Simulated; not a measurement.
# GaSe: band edges against volume, part 4 of 5

Aim: follow the gap, extrema and masses of GaSe with volume. The cell was relaxed beforehand at this level; its volume lies 7.5 % under that of the starting entry.

DFT PBEsol, scalar-relativistic, plane waves, PAW.

So far, gap (eV): step 5 (curvature at the band edges, V/V0 1.06) 1.34; step 8 (V/V0 1.03) 1.17.

**11. Curvature at the band edges, V/V0 0.97**

input.yaml

```yaml
crystal:
  lattice:
    - [1.8685760606, 1.0788228916, 7.9643651504]
    - [-1.8685760606, 1.0788228916, 7.9643651504]
    - [0.0, -2.1576457832, 7.9643651504]
  atoms:
    - { symbol: Ga, position: [0.0509615769, 0.0509615769, 0.0509615769] }
    - { symbol: Ga, position: [0.9493993643, 0.9493993643, 0.9493993643] }
    - { symbol: Se, position: [0.766686288, 0.766686288, 0.766686288] }
    - { symbol: Se, position: [0.5669527708, 0.5669527708, 0.5669527708] }
kpoints:
  mp_grid: { grid: [9, 9, 9] }
hamiltonian:
  xc: pbesol
scf:
  occupations: { method: gaussian, width: 0.01 }
  n_extra_bands: 10
output:
  eigenvalues: true
  eigenstates:
    kpoints:
      - [-0.5, -0.5, -0.5]
      - [-0.497620855, -0.502379145, -0.5]
      - [-0.4986264, -0.4986264, -0.5027472]
      - [-0.489859455, -0.489859455, -0.489859455]
      - [-0.497346409, -0.500711028, -0.501942564]
      - [-0.499288972, -0.502653591, -0.498057436]
      - [-0.491147243, -0.494511862, -0.492829552]
      - [-0.505488138, -0.508852757, -0.507170448]
      [... 204 more points cut here ...]
checkpoint:
  read: start.run
  write: ck
  compress: false
  write_wavefunctions: false
  write_every: 100000
```

Run with:

```bash
$ dft run input.yaml --threads 4 --pin off --max-ram 8192MiB --backend cpu --events-out ev --progress --plain --runs-dir out
```

Numbers of over 12 decimals in the logs are rounded to 6 here.

The program printed:

```text
[...]
Crystal: 4 atoms, lattice volume = 96.330 Å³
Basis set: ecut = 420 eV, 1917 PW (Γ), FFT grids on a1−a3, a2−a3, a3
Bands: 39, of which v1, the nominal top of the filled ones, is band 29 counted from 1 (28 counted from 0)
Symmetry: 6 space group operations
[...]
k-points: 85 of 729 (time reversal used)
[...]
--- Band table (eV; the first three rows and the last of 85) ---
  k-point 0: bands = [... 25 lower, 6.1423, 6.1423, 6.1570, 6.1570, 9.3740, 9.6885, 11.4758, 11.4758, ... 6 higher]
  k-point 1: bands = [... 25 lower, 5.5630, 5.9145, 5.9800, 6.1738, 9.8945, 10.2703, 11.0679, 11.7079, ... 6 higher]
  k-point 2: bands = [... 25 lower, 5.0478, 5.4649, 5.5510, 6.2608, 9.4640, 9.9651, 11.7559, 12.0865, ... 6 higher]
  k-point 84: bands = [... 25 lower, 5.2453, 5.8137, 6.0913, 7.3433, 9.2893, 10.2328, 11.1646, 11.6295, ... 6 higher]
[key lines of the parts left out:]
SCF converged after 3 iterations
Free energy (F): -18337.039607 eV
Fermi energy:    7.921923 eV
```

It took 17 s on 4 threads of Arm Neoverse V2, shared host; peak memory 0.65 GiB; 66 s of CPU time.

Principal masses from central differences at 0.008 and 0.03 1/Å; none where several bands meet, where no mass tensor could be fitted or where the gap at the point is too small for a parabola. Band extrema:

| band | point | k1 | k2 | k3 | valleys in the zone | degeneracy | E - E_VBM (eV) | direct gap there (eV) | m1 (m_e) | m2 (m_e) | m3 (m_e) | DOS mass of one valley (m_e) | conductivity mass (m_e) | non-parabolicity (1/eV) |
| --- | --- | --- | --- | --- | --- | --- | --- | --- | --- | --- | --- | --- | --- | --- |
| conduction | T | -0.5 | -0.5 | -0.5 | 1 | 1 | 0.9129 | 0.9129 | 0.0999 | 0.115 | 0.115 | 0.11 | 0.11 | 0.75 |
| conduction | F | 0 | -0.5 | -0.5 | 3 | 1 | 1.043 | 3.044 | 0.211 | 0.256 | 0.8 | 0.351 | 0.303 | - |
| conduction | L | 0 | 0 | -0.5 | 3 | 1 | 1.104 | 3.193 | 0.199 | 0.317 | 1.97 | 0.499 | 0.345 | - |
| valence | T | -0.5 | -0.5 | -0.5 | 1 | 1 | 0 | 0.9129 | 0.0834 | 1.58 | 1.58 | 0.594 | 0.226 | 1.9 |

At V/V0 = 0.97 the gap is 0.91 eV, from T to T, against 1.17 eV (T to T) at 1.03.

**12. Another volume, V/V0 0.94**

The next volume of the series.

The cell differs from the one that the last finished run ended in (a 8.251 → 8.276 Å, b 8.251 → 8.276 Å, c 8.251 → 8.276 Å, α 26.2 → 25.6°, β 26.2 → 25.6°, γ 26.2 → 25.6°).

input.yaml

```yaml
crystal:
  lattice:
    - [1.8353254888, 1.059625665, 8.0002332947]
    - [-1.8353254888, 1.059625665, 8.0002332947]
    - [0.0, -2.11925133, 8.0002332947]
  atoms:
    - { symbol: Ga, position: [0.0498082527, 0.0498082527, 0.0498082527] }
    - { symbol: Ga, position: [0.9505371293, 0.9505371293, 0.9505371293] }
    - { symbol: Se, position: [0.7642876792, 0.7642876792, 0.7642876792] }
    - { symbol: Se, position: [0.5693669388, 0.5693669388, 0.5693669388] }
kpoints:
  mp_grid: { grid: [9, 9, 9] }
hamiltonian:
  xc: pbesol
scf:
  occupations: { method: gaussian, width: 0.02 }
output:
  forces: true
  stress: true
  eigenvalues: true
relax:
  adjacent_minimum: "off"
  f_tol: 0.001
  max_steps: 60
  cell: { stress_tol: 0.02, fix: [volume] }
```

The program printed:

```text
[...]
Crystal: 4 atoms, lattice volume = 93.351 Å³
Basis set: ecut = 420 eV, 1815 PW (Γ), FFT grids on a1−a3, a2−a3, a3, exchange–correlation on 50×50×120 points (8 copies of the dense FFT grid, shifted against one another)
Bands: 35, of which v1, the nominal top of the filled ones, is band 29 counted from 1 (28 counted from 0)
Symmetry: 6 space group operations
[...]
--- Relaxed structure (5 steps of the walk, 5 accepted, 1 SCFs on fresh bases) ---
[...]
cell:  # Å, volume = 93.3511 Å³
    - [1.860167, 1.073968, 7.787979]
    - [-1.860167, 1.073968, 7.787979]
    - [0, -2.147936, 7.787979]
  atoms:
    - { symbol: Ga, position: [0.051927, 0.051927, 0.051927] }
    - { symbol: Ga, position: [0.948458, 0.948458, 0.948458] }
    - { symbol: Se, position: [0.768833, 0.768833, 0.768833] }
    - { symbol: Se, position: [0.564782, 0.564782, 0.564782] }
[key lines of the parts left out:]
SCF converged after 8 iterations
Free energy (F): -18337.022343 eV
Fermi energy:    8.417727 eV
P = ⅓ Tr σ = 1.3982 GPa (13.982 kbar)
```

The job ended after 34 s (4 threads; peak memory 0.55 GiB).

Step by step:

| step | energy less that of the first step (eV) | largest force component (eV/Å) | pressure (GPa) | volume (Å³) |
| --- | --- | --- | --- | --- |
| 1 | 0.0000 | 0.5170 | 4.15 | 93.35 |
| 2 | -0.0495 | 0.0445 | 1.58 | 93.35 |
| 3 | -0.0513 | 0.0095 | 1.40 | 93.35 |
| 4 | -0.0513 | 0.0032 | 1.40 | 93.35 |
| 5 | -0.0513 | 0.0000 | 1.40 | 93.35 |
| 6* | -0.0514 | 0.0001 | 1.40 | 93.35 |

Relaxation steps marked * repeat the geometry before them on a plane-wave basis chosen anew for their cell, so energy and pressure can jump there.

The run keeps the 6 symmetry operations that it works with, so distortions that break them were not tested.

| conventional cell, symmetrised | before | after | change |
| --- | --- | --- | --- |
| a (Å) | 3.671 | 3.720 | +1.4 % |
| b (Å) | 3.671 | 3.720 | +1.4 % |
| c (Å) | 24.001 | 23.364 | -2.7 % |
| volume (Å³/atom) | 23.34 | 23.34 | +0.0 % |

The atoms that moved most (Å, as changes of fractional coordinates times the final cell):

| atom | dx | dy | dz | length |
| --- | --- | --- | --- | --- |
| Se4 | 0.000 | 0.000 | -0.107 | 0.107 |
| Se3 | 0.000 | 0.000 | 0.106 | 0.106 |
| Ga1 | 0.000 | 0.000 | 0.050 | 0.050 |
| Ga2 | 0.000 | 0.000 | -0.049 | 0.049 |

Final coordinates:

```xyz
4
Lattice="1.8602 1.0740 7.7880 -1.8602 1.0740 7.7880 0.0000 -2.1479 7.7880" Properties=species:S:1:pos:R:3 pbc="T T T"
Ga    0.0000    0.0000    1.2132
Ga    0.0000    0.0000   22.1597
Se    0.0000    0.0000   17.9630
Se    0.0000    0.0000   13.1955
```

The relaxation ends with a largest force component of 5.7e-5 eV/Å.

**13. Bands over the whole zone, V/V0 0.94**

input.yaml

```yaml
crystal:
  lattice:
    - [1.8601674063, 1.0739681528, 7.7879791994]
    - [-1.8601674063, 1.0739681528, 7.7879791994]
    - [0.0, -2.1479363056, 7.7879791994]
  atoms:
    - { symbol: Ga, position: [0.0519272987, 0.0519272987, 0.0519272987] }
    - { symbol: Ga, position: [0.9484575838, 0.9484575838, 0.9484575838] }
    - { symbol: Se, position: [0.7688334798, 0.7688334798, 0.7688334798] }
    - { symbol: Se, position: [0.5647816377, 0.5647816377, 0.5647816377] }
kpoints:
  mp_grid: { grid: [9, 9, 9] }
  band_path:
    path:
      - [[0.0, 0.0, 0.0], [-0.5, -0.5, -0.5], [-0.5, -0.17934441, -0.82065559]]
      - [[-0.17934441, 0.17934441, -0.5], [0.0, 0.0, -0.5], [0.0, 0.0, 0.0], [0.0, 0.33967221, -0.33967221]]
      - [[-0.33967221, 0.0, -0.66032779], [-0.5, 0.0, -0.5], [0.0, 0.0, 0.0]]
    npoints: 8
hamiltonian:
  xc: pbesol
scf:
  occupations: { method: gaussian, width: 0.01 }
  n_extra_bands: 10
output:
  eigenvalues: true
  boltztrap: { nscf_kmesh: [18, 18, 18] }
checkpoint:
  read: start.run
  write: ck
  compress: false
  write_wavefunctions: false
  write_every: 100000
```

The program printed:

```text
[...]
Crystal: 4 atoms, lattice volume = 93.351 Å³
Basis set: ecut = 420 eV, 1827 PW (Γ), FFT grids on a1−a3, a2−a3, a3
Bands: 39, of which v1, the nominal top of the filled ones, is band 29 counted from 1 (28 counted from 0)
Symmetry: 6 space group operations
[...]
k-points: 85 of 729 (time reversal used)
[...]
--- Band table (eV; the first three rows and the last of 85) ---
  k-point 0: bands = [... 25 lower, 6.5411, 6.5411, 6.5737, 6.5737, 9.9370, 10.1644, 11.9142, 11.9142, ... 6 higher]
  k-point 1: bands = [... 25 lower, 5.9942, 6.3071, 6.3947, 6.5460, 10.4148, 10.7348, 11.5237, 12.1483, ... 6 higher]
  k-point 2: bands = [... 25 lower, 5.5267, 5.8503, 5.9561, 6.6387, 9.8809, 10.4117, 12.1789, 12.5169, ... 6 higher]
  k-point 84: bands = [... 25 lower, 5.6493, 6.1918, 6.5245, 7.8424, 9.7755, 10.6703, 11.6069, 12.0440, ... 6 higher]
[key lines of the parts left out:]
SCF converged after 2 iterations
Free energy (F): -18337.022345 eV
Fermi energy:    8.417890 eV
```

Wall time 35 s (4 threads); peak memory 1.1 GiB; 2.3 min of CPU time.

**14. Effective masses, V/V0 0.94**

input.yaml, the sections that differ from step 13:

```yaml
kpoints:
  mp_grid: { grid: [9, 9, 9] }
output:
  eigenvalues: true
  eigenstates:
    kpoints:
      - [-0.5, -0.5, -0.5]
      - [-0.497631561, -0.502368439, -0.5]
      - [-0.498632581, -0.498632581, -0.502734837]
      - [-0.490084037, -0.490084037, -0.490084037]
      - [-0.49735835, -0.500707828, -0.501933822]
      - [-0.499292172, -0.50264165, -0.498066178]
      - [-0.491313616, -0.494663094, -0.492988355]
      - [-0.505336906, -0.508686384, -0.507011645]
      [... 204 more points cut here ...]
# crystal, hamiltonian, scf, checkpoint: as in step 13
```

The program printed:

```text
[...]
Crystal: 4 atoms, lattice volume = 93.351 Å³
Basis set: ecut = 420 eV, 1827 PW (Γ), FFT grids on a1−a3, a2−a3, a3
Bands: 39, of which v1, the nominal top of the filled ones, is band 29 counted from 1 (28 counted from 0)
Symmetry: 6 space group operations
[...]
k-points: 85 of 729 (time reversal used)
[...]
--- Band table (eV; the first three rows and the last of 85) ---
  k-point 0: bands = [... 25 lower, 6.5411, 6.5411, 6.5737, 6.5737, 9.9370, 10.1644, 11.9142, 11.9142, ... 6 higher]
  k-point 1: bands = [... 25 lower, 5.9942, 6.3071, 6.3947, 6.5460, 10.4148, 10.7348, 11.5237, 12.1483, ... 6 higher]
  k-point 2: bands = [... 25 lower, 5.5267, 5.8503, 5.9561, 6.6387, 9.8809, 10.4117, 12.1789, 12.5169, ... 6 higher]
  k-point 84: bands = [... 25 lower, 5.6493, 6.1918, 6.5245, 7.8424, 9.7755, 10.6703, 11.6069, 12.0440, ... 6 higher]
[key lines of the parts left out:]
SCF converged after 2 iterations
Free energy (F): -18337.022345 eV
Fermi energy:    8.417890 eV
```

It took 15 s on 4 threads; peak memory 0.63 GiB.

Principal masses from central differences at 0.008 and 0.03 1/Å; none where several bands meet, where no mass tensor could be fitted or where the gap at the point is too small for a parabola. Band extrema:

| band | point | k1 | k2 | k3 | valleys in the zone | degeneracy | E - E_VBM (eV) | direct gap there (eV) | m1 (m_e) | m2 (m_e) | m3 (m_e) | DOS mass of one valley (m_e) | conductivity mass (m_e) | non-parabolicity (1/eV) |
| --- | --- | --- | --- | --- | --- | --- | --- | --- | --- | --- | --- | --- | --- | --- |
| conduction | T | -0.5 | -0.5 | -0.5 | 1 | 1 | 0.8565 | 0.8565 | 0.087 | 0.114 | 0.114 | 0.104 | 0.103 | 0.78 |
| conduction | F | 0 | -0.5 | -0.5 | 3 | 1 | 0.8646 | 2.972 | 0.209 | 0.22 | 0.776 | 0.329 | 0.282 | - |
| conduction | L | 0 | 0 | -0.5 | 3 | 1 | 0.9304 | 3.104 | 0.192 | 0.277 | 1.89 | 0.465 | 0.321 | - |
| valence | T | -0.5 | -0.5 | -0.5 | 1 | 1 | 0 | 0.8565 | 0.0737 | 1.33 | 1.33 | 0.506 | 0.199 | 1.9 |

At V/V0 = 0.94 the gap is 0.86 eV, from T to T, against 0.91 eV (T to T) at 0.97.

**15. Another volume, V/V0 0.9**

The next volume of the series.

The cell differs from the one that the last finished run ended in (a 8.079 → 8.157 Å, b 8.079 → 8.157 Å, c 8.079 → 8.157 Å, α 26.6 → 25.6°, β 26.6 → 25.6°, γ 26.6 → 25.6°).

input.yaml

```yaml
crystal:
  lattice:
    - [1.8089142557, 1.0443771324, 7.8851060174]
    - [-1.8089142557, 1.0443771324, 7.8851060174]
    - [0.0, -2.0887542649, 7.8851060174]
  atoms:
    - { symbol: Ga, position: [0.0498082527, 0.0498082527, 0.0498082527] }
    - { symbol: Ga, position: [0.9505371293, 0.9505371293, 0.9505371293] }
    - { symbol: Se, position: [0.7642876792, 0.7642876792, 0.7642876792] }
    - { symbol: Se, position: [0.5693669388, 0.5693669388, 0.5693669388] }
kpoints:
  mp_grid: { grid: [9, 9, 9] }
hamiltonian:
  xc: pbesol
scf:
  occupations: { method: gaussian, width: 0.02 }
output:
  forces: true
  stress: true
  eigenvalues: true
relax:
  adjacent_minimum: "off"
  f_tol: 0.001
  max_steps: 60
  cell: { stress_tol: 0.02, fix: [volume] }
```

The program printed:

```text
[...]
Crystal: 4 atoms, lattice volume = 89.379 Å³
Basis set: ecut = 420 eV, 1713 PW (Γ), FFT grids on a1−a3, a2−a3, a3, exchange–correlation on 50×50×120 points (8 copies of the dense FFT grid, shifted against one another)
Bands: 35, of which v1, the nominal top of the filled ones, is band 29 counted from 1 (28 counted from 0)
Symmetry: 6 space group operations
[...]
cell:  # Å, volume = 89.3787 Å³
    - [1.843959, 1.064610, 7.588235]
    - [-1.843959, 1.064610, 7.588235]
    - [4.077315583244858e-18, -2.129221, 7.588235]
  atoms:
    - { symbol: Ga, position: [0.052925, 0.052925, 0.052925] }
    - { symbol: Ga, position: [0.947506, 0.947506, 0.947506] }
    - { symbol: Se, position: [0.771300, 0.771300, 0.771300] }
    - { symbol: Se, position: [0.562269, 0.562269, 0.562269] }
[key lines of the parts left out:]
SCF converged after 8 iterations
Free energy (F): -18336.966911 eV
Fermi energy:    9.029136 eV
P = ⅓ Tr σ = 3.2032 GPa (32.032 kbar)
```

It took 33 s on 4 threads; peak memory 0.54 GiB.

The relaxation ends with a largest force component of 2.2e-4 eV/Å.

**16. Band mesh and path, V/V0 0.9**

input.yaml

```yaml
crystal:
  lattice:
    - [1.8439594675, 1.0646104949, 7.5882347646]
    - [-1.8439594675, 1.0646104949, 7.5882347646]
    - [0.0, -2.1292209899, 7.5882347646]
  atoms:
    - { symbol: Ga, position: [0.0529253114, 0.0529253114, 0.0529253114] }
    - { symbol: Ga, position: [0.9475057589, 0.9475057589, 0.9475057589] }
    - { symbol: Se, position: [0.7713003617, 0.7713003617, 0.7713003617] }
    - { symbol: Se, position: [0.5622685681, 0.5622685681, 0.5622685681] }
kpoints:
  mp_grid: { grid: [9, 9, 9] }
  band_path:
    path:
      - [[0.0, 0.0, 0.0], [-0.5, -0.5, -0.5], [-0.5, -0.17978893, -0.82021107]]
      - [[-0.17978893, 0.17978893, -0.5], [0.0, 0.0, -0.5], [0.0, 0.0, 0.0], [0.0, 0.33989446, -0.33989446]]
      - [[-0.33989446, 0.0, -0.66010554], [-0.5, 0.0, -0.5], [0.0, 0.0, 0.0]]
    npoints: 8
hamiltonian:
  xc: pbesol
scf:
  occupations: { method: gaussian, width: 0.01 }
  n_extra_bands: 10
output:
  eigenvalues: true
  boltztrap: { nscf_kmesh: [18, 18, 18] }
checkpoint:
  read: start.run
  write: ck
  compress: false
  write_wavefunctions: false
  write_every: 100000
```

The program printed:

```text
[...]
Crystal: 4 atoms, lattice volume = 89.379 Å³
Basis set: ecut = 420 eV, 1735 PW (Γ), FFT grids on a1−a3, a2−a3, a3
Bands: 39, of which v1, the nominal top of the filled ones, is band 29 counted from 1 (28 counted from 0)
Symmetry: 6 space group operations
[...]
k-points: 85 of 729 (time reversal used)
[...]
--- Band table (eV; the first three rows and the last of 85) ---
  k-point 0: bands = [... 25 lower, 7.0983, 7.0983, 7.2043, 7.2043, 10.7595, 10.8875, 12.5611, 12.5611, ... 6 higher]
  k-point 1: bands = [... 25 lower, 6.5970, 6.8567, 7.0170, 7.0941, 11.1878, 11.4272, 12.2049, 12.7985, ... 6 higher]
  k-point 2: bands = [... 25 lower, 6.1791, 6.3794, 6.5664, 7.1890, 10.4881, 11.0714, 12.7689, 13.1860, ... 6 higher]
  k-point 84: bands = [... 25 lower, 6.2402, 6.7366, 7.1576, 8.5334, 10.5198, 11.3251, 12.2625, 12.6563, ... 6 higher]
[key lines of the parts left out:]
SCF converged after 2 iterations
Free energy (F): -18336.966911 eV
Fermi energy:    9.029332 eV
```

Elapsed: 34 s, on 4 threads; peak memory 1.1 GiB; 2.2 min of CPU time.

The electronic bands at the labelled points (eV, zero at the Fermi level of the run; v1 is the highest filled band, c1 the lowest empty one):

| point | v4 | v3 | v2 | v1 | c1 | c2 | c3 | c4 |
| --- | --- | --- | --- | --- | --- | --- | --- | --- |
| Γ | -1.93 | -1.93 | -1.82 | -1.82 | 1.73 | 1.86 | 3.53 | 3.53 |
| T | -2.05 | -1.69 | -1.69 | -0.32 | 0.56 | 1.75 | 3.41 | 3.41 |
| H2 | -5.17 | -3.71 | -3.34 | -2.84 | 0.81 | 2.17 | 3.17 | 4.38 |
| jump to H0 | -5.17 | -3.71 | -3.34 | -2.84 | 0.81 | 2.17 | 3.17 | 4.38 |
| L | -3.56 | -3.34 | -3.21 | -2.59 | 0.42 | 1.40 | 3.23 | 3.32 |
| Γ | -1.93 | -1.93 | -1.82 | -1.82 | 1.73 | 1.86 | 3.53 | 3.53 |
| S0 | -5.19 | -3.78 | -3.31 | -2.78 | 0.89 | 1.96 | 3.38 | 4.21 |
| jump to S2 | -5.19 | -3.78 | -3.31 | -2.78 | 0.89 | 1.96 | 3.38 | 4.21 |
| F | -3.78 | -3.58 | -2.92 | -2.56 | 0.35 | 1.41 | 2.76 | 2.91 |
| Γ | -1.93 | -1.93 | -1.82 | -1.82 | 1.73 | 1.86 | 3.53 | 3.53 |

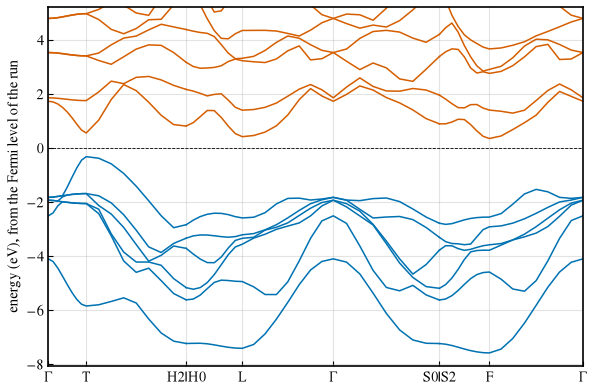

Electronic bands along the path; lines of filled and empty bands in two colours.

On this path the gap is indirect, 0.67 eV, with the valence top at T and the conduction bottom at F. The least direct gap is 0.88 eV.

**17. Effective masses, V/V0 0.9**

input.yaml, the sections that differ from step 16:

```yaml
kpoints:
  mp_grid: { grid: [9, 9, 9] }
output:
  eigenvalues: true
  eigenstates:
    kpoints:
      - [0.0, -0.5, -0.5]
      - [0.002347802, -0.502347802, -0.5]
      - [0.001355504, -0.498644496, -0.502711008]
      - [0.009661641, -0.490338359, -0.490338359]
      - [0.002618633, -0.500701661, -0.501916972]
      - [0.000701661, -0.502618633, -0.498083028]
      - [0.008491958, -0.494828335, -0.493168188]
      - [-0.005171665, -0.508491958, -0.506831812]
      [... 204 more points cut here ...]
# crystal, hamiltonian, scf, checkpoint: as in step 16
```

The program printed:

```text
[...]
Crystal: 4 atoms, lattice volume = 89.379 Å³
Basis set: ecut = 420 eV, 1735 PW (Γ), FFT grids on a1−a3, a2−a3, a3
Bands: 39, of which v1, the nominal top of the filled ones, is band 29 counted from 1 (28 counted from 0)
Symmetry: 6 space group operations
[...]
k-points: 85 of 729 (time reversal used)
[...]
--- Band table (eV; the first three rows and the last of 85) ---
  k-point 0: bands = [... 25 lower, 7.0983, 7.0983, 7.2043, 7.2043, 10.7595, 10.8875, 12.5611, 12.5611, ... 6 higher]
  k-point 1: bands = [... 25 lower, 6.5970, 6.8567, 7.0170, 7.0941, 11.1878, 11.4272, 12.2049, 12.7985, ... 6 higher]
  k-point 2: bands = [... 25 lower, 6.1791, 6.3794, 6.5664, 7.1890, 10.4881, 11.0714, 12.7689, 13.1860, ... 6 higher]
  k-point 84: bands = [... 25 lower, 6.2402, 6.7366, 7.1576, 8.5334, 10.5198, 11.3251, 12.2625, 12.6563, ... 6 higher]
[key lines of the parts left out:]
SCF converged after 2 iterations
Free energy (F): -18336.966911 eV
Fermi energy:    9.029332 eV
```

Run time: 15 s. Hardware: 4 threads; peak memory 0.62 GiB; 60 s of CPU time.

At V/V0 = 0.9 the gap is 0.67 eV, from T to F, against 0.86 eV (T to T) at 0.94.

[end of part 4 of 5]

[Launcher and loader lines and one remark on files are left out of these logs.]

[Logs are printed without paths, hosts, clocks, repeated set-up lines and the standing remarks that a program may print on its own settings, such as how far it seeks lower states.]

[Hosts, paths, dates, database ids (printed as entryN), source tags and the programs' standing remarks are cut or masked in the printed files.]
